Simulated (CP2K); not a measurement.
# C4H8 (trans-2-butene), step by step

Aim: a structure relaxation (AM1), then molecular dynamics (AM1) of C4H8 (trans-2-butene). 

The results are computed with CP2K 2026.2.

**Experimental background.**

Active Thermochemical Tables quotes, for the gas at 298.15 K: heat of formation -2.7 kcal/mol.

How close the calculation comes is told below.

## (1) The structure to begin with

C4H8 has 12 atoms, charge 0, and is taken as a singlet. SMILES: `C/C=C/C`. The coordinates come from a GFN2-xTB relaxation. The run starts from this shape.

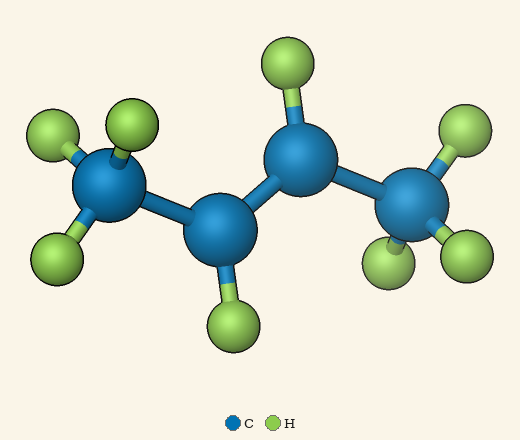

Viewed from a chosen angle; carbon blue, hydrogen green.

## (2) A geometry optimisation at AM1 (run 1)

Contents of molecule.pdb:

```
HETATM    1 C    MOL A   1      -1.370   1.361   0.262  1.00  0.00           C
HETATM    2 C    MOL A   1      -0.656   0.074  -0.025  1.00  0.00           C
HETATM    3 C    MOL A   1       0.658  -0.073   0.026  1.00  0.00           C
HETATM    4 C    MOL A   1       1.369  -1.361  -0.262  1.00  0.00           C
HETATM    5 H    MOL A   1      -2.445   1.239   0.163  1.00  0.00           H
HETATM    6 H    MOL A   1      -1.154   1.704   1.273  1.00  0.00           H
HETATM    7 H    MOL A   1      -1.047   2.142  -0.426  1.00  0.00           H
HETATM    8 H    MOL A   1      -1.277  -0.773  -0.286  1.00  0.00           H
HETATM    9 H    MOL A   1       1.279   0.773   0.288  1.00  0.00           H
HETATM   10 H    MOL A   1       1.172  -1.689  -1.282  1.00  0.00           H
HETATM   11 H    MOL A   1       2.443  -1.248  -0.139  1.00  0.00           H
HETATM   12 H    MOL A   1       1.027  -2.149   0.408  1.00  0.00           H
END
```

Contents of molecule.inp:

```
&GLOBAL
  PROJECT_NAME molecule
  RUN_TYPE GEO_OPT
  PRINT_LEVEL LOW
&END GLOBAL
&FORCE_EVAL
  METHOD QS
  &DFT
    CHARGE 0
    MULTIPLICITY 1
    &QS
      METHOD AM1
      EPS_DEFAULT 1.0E-10
      &SE
        &COULOMB
          CUTOFF [angstrom] 50
          RC_RANGE [angstrom] 0
        &END COULOMB
        &EXCHANGE
          CUTOFF [angstrom] 50
          RC_RANGE [angstrom] 0
        &END EXCHANGE
      &END SE
    &END QS
    &POISSON
      PERIODIC NONE
      POISSON_SOLVER ANALYTIC
    &END POISSON
    &SCF
      SCF_GUESS ATOMIC
      EPS_SCF 1.0E-07
      MAX_SCF 100
      ADDED_MOS 2
      &DIAGONALIZATION
        ALGORITHM STANDARD
      &END DIAGONALIZATION
      &MIXING
        METHOD DIRECT_P_MIXING
        ALPHA 0.4
      &END MIXING
    &END SCF
    &PRINT
      &MOMENTS
        PERIODIC F
        REFERENCE COM
        MAX_MOMENT 1
      &END MOMENTS
      &MULLIKEN OFF
      &END MULLIKEN
      &HIRSHFELD OFF
      &END HIRSHFELD
    &END PRINT
  &END DFT
  &SUBSYS
    &CELL
      ABC [angstrom] 20.9 20.3 18.6
      PERIODIC NONE
    &END CELL
    &TOPOLOGY
      COORD_FILE_NAME molecule.pdb
      COORD_FILE_FORMAT PDB
      CONN_FILE_FORMAT OFF
      &CENTER_COORDINATES
      &END CENTER_COORDINATES
    &END TOPOLOGY
  &END SUBSYS
&END FORCE_EVAL
&MOTION
  &GEO_OPT
    OPTIMIZER LBFGS
    MAX_ITER 100
    MAX_FORCE 4.5E-04
    RMS_FORCE 3.0E-04
  &END GEO_OPT
  &PRINT
    &TRAJECTORY
      &EACH
        GEO_OPT 1
      &END EACH
    &END TRAJECTORY
    &FORCES ON
      &EACH
        GEO_OPT 1
      &END EACH
    &END FORCES
    &RESTART OFF
    &END RESTART
    &RESTART_HISTORY OFF
    &END RESTART_HISTORY
  &END PRINT
&END MOTION
```

Run with:

```
OMP_NUM_THREADS=1 cp2k.psmp -i molecule.inp > molecule.out 2>&1
```

The program printed (excerpt; [...] marks lines left out):

```text
CP2K| version string:                                       CP2K version 2026.2
[...]
 GLOBAL| Method name                                                        CP2K
[...]
 GLOBAL| Run type                                                        GEO_OPT
[...]
                             - Atoms:                                         12
[...]
                             - Spherical basis functions:                     24
[...]
 Number of electrons:                                                         24
[...]
     1 P_Mix/Diag. 0.40E+00    0.0     0.88964065       -15.2247768973 -1.52E+01
[...]
  *** SCF run converged in    15 steps ***
[...]
 ENERGY| Total FORCE_EVAL ( QS ) energy [hartree]            -22.862122296885445
[...]
 OPT| Step number                                                              1
[...]
 OPT| Total energy [hartree]                                      -22.8659600143
[...]
 OPT| Step number                                                              8
[...]
 OPT| Total energy [hartree]                                      -22.8673544349
[...]
 OPT| Step number                                                              9
[...]
 OPT| Total energy [hartree]                                      -22.8673556550
[...]
 ***                    GEOMETRY OPTIMIZATION COMPLETED                      ***
[...]
     9 DIIS/Diag.  0.37E-07    0.0     0.00000009       -22.8673556550 -2.13E-14
  *** SCF run converged in     9 steps ***
  Core-core repulsion energy [eV]:                           1523.74237057289656
  Core Hamiltonian energy [eV]:                              -937.50714813783895
  Two-electron integral energy [eV]:                        -2416.97522989362142
  Electronic energy [eV]:                                   -2145.99476308464955
  Total energy [eV]:                                         -622.25239251175310
  Atomic reference energy [eV]:                               622.15140778593275
  Heat of formation [kcal/mol]:                                -2.32876328457912
[...]
 SE_DIPOLE| Moment [Debye]          0.00005116      -0.00072345       0.00325184
 SE_DIPOLE| Derivative [a.u.]       0.00000000       0.00000000       0.00000000
 ENERGY| Total FORCE_EVAL ( QS ) energy [hartree]            -22.867355654968939
[...]
```

Wall time 0.74 s (1 thread of Arm Neoverse N1, shared host); peak memory 0.14 GiB.

Step by step:

```tsv
step	energy from the first frame kept (eV)	largest force (eV/Å)
1	0.0000	0.9636
2	-0.0215	0.4589
3	-0.0300	0.1990
4	-0.0341	0.0988
5	-0.0356	0.0705
6	-0.0375	0.1068
7	-0.0378	0.0776
8	-0.0379	0.0539
9	-0.0380	0.0190
10	-0.0380	0.0190
```

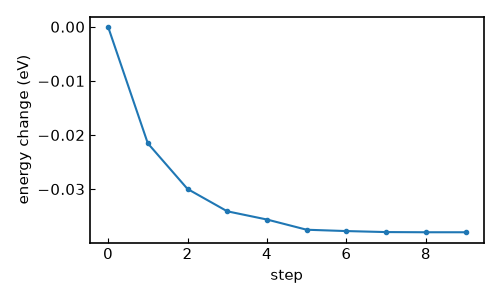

Energy along the run.

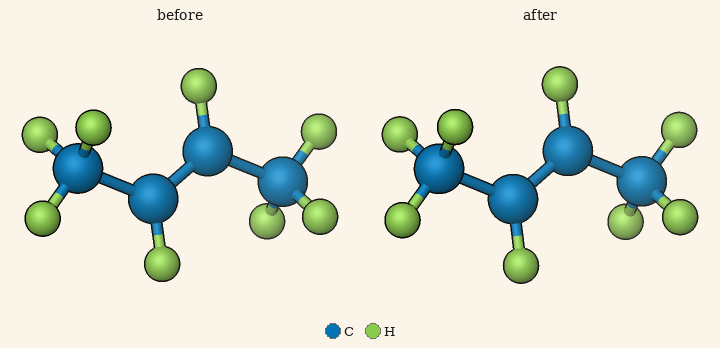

Before and after, at one scale.

After the run. Bond lengths: C1–C2 1.476 Å, C2–C3 1.337 Å, C3–C4 1.476 Å, C1–H5 1.117 Å, C1–H6 1.119 Å, C1–H7 1.119 Å, C2–H8 1.102 Å, C3–H9 1.102 Å, C4–H10 1.119 Å, C4–H11 1.117 Å, C4–H12 1.119 Å. Some angles: C1–C2–C3 123.6°, C2–C3–C4 123.5°, C1–C2–H8 115.7°, C3–C2–H8 120.7°, C2–C1–H5 110.9°, C2–C1–H6 110.8°, C2–C1–H7 110.8°, C2–C3–H9 120.7°, C4–C3–H9 115.7°, C3–C4–H10 110.7°.

(Part 1 of 2 ends here.)
